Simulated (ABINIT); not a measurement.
# Diamond (Fd-3m, 2 atoms a cell): G0W0 in ABINIT against the wavefunction cutoff in GW, part 2 of 2

How does the gap of Diamond (Fd-3m, 2 atoms a cell) converge in the wavefunction cutoff in GW?

ABINIT 10.8.3; LDA and many-body steps on it, plane waves. Known limits of the many-body steps: not at the basis limit; coarse k mesh.

So far. Step 2 (Screening, 6×6×6 mesh, 22 bands, screening to 130.6 eV): Local fields lower ε∞ by 6 %. On a Γ-centred mesh this coarse the value itself is usually too large, while a short band sum pulls it down. Step 5 (18.5 Ha): The gap on the mesh goes from 4.16 eV to 5.52 eV, a correction of +1.35 eV.

## Step 6: Screening, 6×6×6 mesh, 22 bands, screening to 130.6 eV

This step: RPA screening on LDA, plane waves, norm-conserving pseudopotentials.

run.abi

```
acell 3*1.0 Angstrom
rprim 
  -0.000000000000 1.783370000000 1.783370000000
  1.783370000000 -0.000000000000 1.783370000000
  1.783370000000 1.783370000000 0.000000000000
ntypat 1
znucl 6
natom 2
typat 1 1
xred 
  -0.000000000000 0.000000000000 0.000000000000
  0.250000000000 0.250000000000 0.250000000000
pp_dirpath "pseudos"
pseudos "C.upf"
ecut 37
ngkpt 6 6 6
nshiftk 1
shiftk 0 0 0
kptopt 1
chksymbreak 0
istwfk *1
occopt 1
irdwfk 1
optdriver 3
nband 22
ecuteps 4.8
inclvkb 2
awtr 1
symchi 1
ecutwfn 27.8
indata_prefix "in"
outdata_prefix "out"
tmpdata_prefix "tmp"
```

The run is started by

```bash
> OMP_NUM_THREADS=1 mpirun -n 4 abinit run.abi > log
```

What it wrote:

```text
.Version 10.8.3 of ABINIT. v10.8.2 released Aug 2026.

 Symmetries : space group Fd -3 m (#227); Bravais cF (face-center cubic)
[... echo of the input left out ...]
== DATASET  1 ==================================================================
-   mpi_nproc: 4, omp_nthreads: 1 (-1 if OMP is not activated)

--- !DatasetInfo
iteration_state: {dtset: 1, }
dimensions: {natom: 2, nkpt: 16, mband: 22, nsppol: 1, nspinor: 1, nspden: 1, mpw: 544, }
cutoff_energies: {ecut:  27.8, pawecutdg:  -1.0, }
[...]
--------------------------------------------------------------------------------
[... chi0 elements left out ...]
 For q-point:  0.000010 0.000020 0.000030
  dielectric constant =   5.8430
  dielectric constant without local fields =   6.2227

  Average fulfillment of the sum rule on Im[epsilon] for q-point    1 :     50.39  [%]
[... wings left out ...]
  q-point number  2        q = ( 0.166667, 0.000000, 0.000000) [r.l.u.]
--------------------------------------------------------------------------------
[... chi0 elements left out ...]
  Average fulfillment of the sum rule on Im[epsilon] for q-point    2 :     87.19  [%]

 [... 14 further q-points ...]
```

It took 6.3 s on 4 MPI ranks of Arm Neoverse N1, shared host; peak memory 0.33 GiB; 25 s of CPU time.

Numbers from this step:

```
ε∞ with local fields, on this mesh, along the program's q direction : 5.843
the same without local fields                                       : 6.223
plasma frequency                                                    : 31.18 eV
plane waves in the screening matrix                                 : 51
```

## Step 7: 27.8 Ha

This step: G0W0 on LDA, plane waves, norm-conserving pseudopotentials.

run.abi, as its differences from that of step 6:

```diff
@@ -23,8 +23,17 @@
 irdwfk 1
-optdriver 3
+optdriver 4
 nband 22
+gwcalctyp 0
+ecutsigx 27.8
+symsigma 1
+nkptgw 2
+kptgw 
+  0.0000000000 0.0000000000 0.0000000000
+  0.3333333333 0.3333333333 0.0000000000
+bdgw 
+  2 7
+  3 6
 ecuteps 4.8
-inclvkb 2
-awtr 1
-symchi 1
+irdscr 1
+ppmodel 1
 ecutwfn 27.8
```

What it wrote:

```text
.Version 10.8.3 of ABINIT. v10.8.2 released Aug 2026.

 Symmetries : space group Fd -3 m (#227); Bravais cF (face-center cubic)
[... echo of the input left out ...]
== DATASET  1 ==================================================================
-   mpi_nproc: 4, omp_nthreads: 1 (-1 if OMP is not activated)

--- !DatasetInfo
iteration_state: {dtset: 1, }
dimensions: {natom: 2, nkpt: 16, mband: 22, nsppol: 1, nspinor: 1, nspden: 1, mpw: 544, }
cutoff_energies: {ecut:  27.8, pawecutdg:  -1.0, }
[...]
Band     E0 <VxcDFT>   SigX SigC(E0)      Z dSigC/dE  Sig(E)    E-E0       E
[...]
5  14.197 -14.413  -8.810  -4.203   0.843  -0.186 -13.233   1.180  15.377
        6  17.756 -13.423  -7.015  -4.924   0.844  -0.185 -12.171   1.251  19.007

== END DATASET(S) ==============================================================
================================================================================

 -outvars: echo values of variables after computation  --------
           etotal      0.0000000000E+00
            nband          22
             nkpt          16
          spgroup         227
 [... the other variables as echoed above ...]

 Calculation completed.
```

It took 2.4 s on 4 MPI ranks; peak memory 0.09 GiB; 9.4 s of CPU time.

This step gave:

| Quantity | Value |
| --- | --- |
| G0W0 gap on the points computed | 5.528 eV |
| starting gap on the mesh | 4.162 eV |
| k of the valence top | 0, 0, 0 |
| k of the conduction bottom | 0.3333, 0.3333, 0 |
| least direct G0W0 gap on the computed points | 7.332 eV |

Against the run before, the gap moves by +0.012 eV.

## Step 8: Screening, 6×6×6 mesh, 22 bands, screening to 130.6 eV

This step: RPA screening on LDA, plane waves, norm-conserving pseudopotentials.

run.abi, as its differences from that of step 7:

```diff
@@ -23,18 +23,8 @@
 irdwfk 1
-optdriver 4
+optdriver 3
 nband 22
-gwcalctyp 0
-ecutsigx 27.8
-symsigma 1
-nkptgw 2
-kptgw 
-  0.0000000000 0.0000000000 0.0000000000
-  0.3333333333 0.3333333333 0.0000000000
-bdgw 
-  2 7
-  3 6
 ecuteps 4.8
-irdscr 1
-ppmodel 1
-ecutwfn 27.8
+inclvkb 2
+awtr 1
+symchi 1
 indata_prefix "in"
```

What it wrote:

```text
.Version 10.8.3 of ABINIT. v10.8.2 released Aug 2026.

 Symmetries : space group Fd -3 m (#227); Bravais cF (face-center cubic)
[... echo of the input left out ...]
== DATASET  1 ==================================================================
-   mpi_nproc: 4, omp_nthreads: 1 (-1 if OMP is not activated)

--- !DatasetInfo
iteration_state: {dtset: 1, }
dimensions: {natom: 2, nkpt: 16, mband: 22, nsppol: 1, nspinor: 1, nspden: 1, mpw: 869, }
cutoff_energies: {ecut:  37.0, pawecutdg:  -1.0, }
[...]
--------------------------------------------------------------------------------
[... chi0 elements left out ...]
 For q-point:  0.000010 0.000020 0.000030
  dielectric constant =   5.8400
  dielectric constant without local fields =   6.2193

  Average fulfillment of the sum rule on Im[epsilon] for q-point    1 :     50.40  [%]
[... wings left out ...]
  q-point number  2        q = ( 0.166667, 0.000000, 0.000000) [r.l.u.]
--------------------------------------------------------------------------------
[... chi0 elements left out ...]
  Average fulfillment of the sum rule on Im[epsilon] for q-point    2 :     87.19  [%]

 [... 14 further q-points ...]
```

The job ended after 6.5 s (4 MPI ranks; peak memory 0.34 GiB).

This step gave:

- ε∞ with local fields, on this mesh, along the program's q direction: 5.84
- the same without local fields: 6.219
- plasma frequency: 31.18 eV
- plane waves in the screening matrix: 51

## Step 9: 37 Ha

This step: G0W0 on LDA, plane waves, norm-conserving pseudopotentials.

run.abi, as its differences from that of step 8:

```diff
@@ -23,8 +23,17 @@
 irdwfk 1
-optdriver 3
+optdriver 4
 nband 22
+gwcalctyp 0
+ecutsigx 37
+symsigma 1
+nkptgw 2
+kptgw 
+  0.0000000000 0.0000000000 0.0000000000
+  0.3333333333 0.3333333333 0.0000000000
+bdgw 
+  2 7
+  3 6
 ecuteps 4.8
-inclvkb 2
-awtr 1
-symchi 1
+irdscr 1
+ppmodel 1
 indata_prefix "in"
```

What it wrote:

```text
.Version 10.8.3 of ABINIT. v10.8.2 released Aug 2026.

 Symmetries : space group Fd -3 m (#227); Bravais cF (face-center cubic)
[... echo of the input left out ...]
== DATASET  1 ==================================================================
-   mpi_nproc: 4, omp_nthreads: 1 (-1 if OMP is not activated)

--- !DatasetInfo
iteration_state: {dtset: 1, }
dimensions: {natom: 2, nkpt: 16, mband: 22, nsppol: 1, nspinor: 1, nspden: 1, mpw: 869, }
cutoff_energies: {ecut:  37.0, pawecutdg:  -1.0, }
[...]
Band     E0 <VxcDFT>   SigX SigC(E0)      Z dSigC/dE  Sig(E)    E-E0       E
[...]
5  14.197 -14.412  -8.811  -4.203   0.843  -0.186 -13.233   1.179  15.376
        6  17.756 -13.422  -7.015  -4.925   0.844  -0.185 -12.172   1.251  19.007

== END DATASET(S) ==============================================================
================================================================================

 -outvars: echo values of variables after computation  --------
           etotal      0.0000000000E+00
            nband          22
             nkpt          16
          spgroup         227
 [... the other variables as echoed above ...]

 Calculation completed.
```

Wall time 2.7 s (4 MPI ranks); peak memory 0.12 GiB; 10 s of CPU time.

This step gave:

| Property | Result |
| --- | --- |
| G0W0 gap on the points computed | 5.531 eV |
| starting gap on the mesh | 4.162 eV |
| k of the valence top | 0, 0, 0 |
| k of the conduction bottom | 0.3333, 0.3333, 0 |
| least direct G0W0 gap on the computed points | 7.332 eV |

Against the run before, the gap moves by +0.003 eV.

## Step 10: Side by side

Times are wall times on 4 MPI ranks of Arm Neoverse N1, shared host, good to a factor of about two. A run's time includes the screening step that it read.

```csv
run,mesh,bands,screening cutoff (eV),DFT gap (eV),gap on the mesh (eV),direct (eV),ε∞ used,time
11.1 Ha,6×6×6,22,130.6,4.162,5.463,7.333,5.93,5.4 s
18.5 Ha,6×6×6,22,130.6,4.162,5.516,7.334,5.85,8.6 s
27.8 Ha,6×6×6,22,130.6,4.162,5.528,7.332,5.84,8.7 s
37 Ha,6×6×6,22,130.6,4.162,5.531,7.332,5.84,9.2 s
```

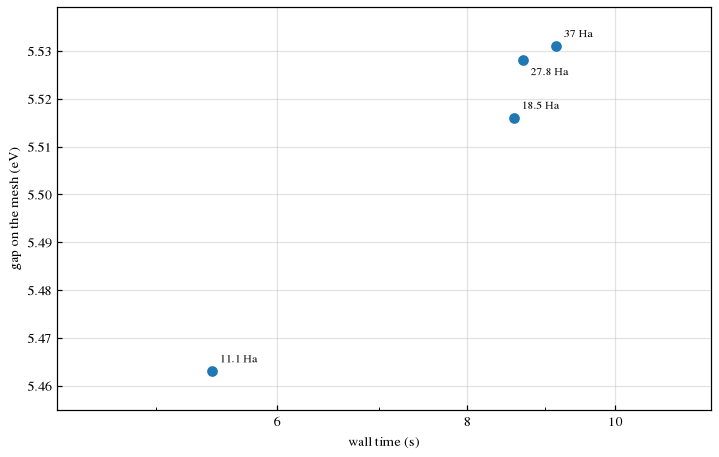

Result against wall time.

## Step 11: Summary of results

| Quantity | Value |
| --- | --- |
| 11.1 Ha | 5.463 eV |
| 18.5 Ha | 5.516 eV |
| 27.8 Ha | 5.528 eV |
| 37 Ha | 5.531 eV |
| known limits | not at the basis limit; coarse k mesh |

**Reading.** The setting moved: wavefunction cutoff in GW. From 11.1 Ha to 37 Ha the gap moves by +0.07 eV. It holds to 0.03 eV from 18.5 Ha on. Bands and screening cutoff are coupled, so a series along one setting does not show full convergence. The exchange cutoff follows the wavefunction cutoff here. Bands and cutoff are finite, so the gap is not at the basis limit. The miss can reach some tenths of an eV and take either sign; the mesh is an error of its own. In the G0W0 runs levels were corrected at 2 k points alone, so a gap called «on the mesh» is the least over those, and an edge elsewhere would be missed. The 6×6×6 mesh is coarse for this cell, which bears on the long-range parts of exchange and screening.

[Paths, hosts, dates, memory and timing lines, banners, echoed tables and standing remarks are left out of the program output.]

[Logs are printed without paths, hosts, clocks, repeated set-up lines and the standing remarks that a program may print on its own settings, such as how far it seeks lower states.]

[Runs of the session that timed out or met a known fault of the program may be left out.]

[Hosts, paths, dates, database ids (printed as entryN), source tags and the programs' standing remarks are cut or masked in the printed files.]

[G0W0 gaps are taken among the corrected bands and points alone; a level outside them can change the order at an edge.]

[Where the unnamed code stands beside ABINIT at settings called matched, ABINIT's density can come from a denser mesh and the files from another edition; pairs whose starting gaps differed by over 0.03 eV were left out, so agreement reads better than it is.]
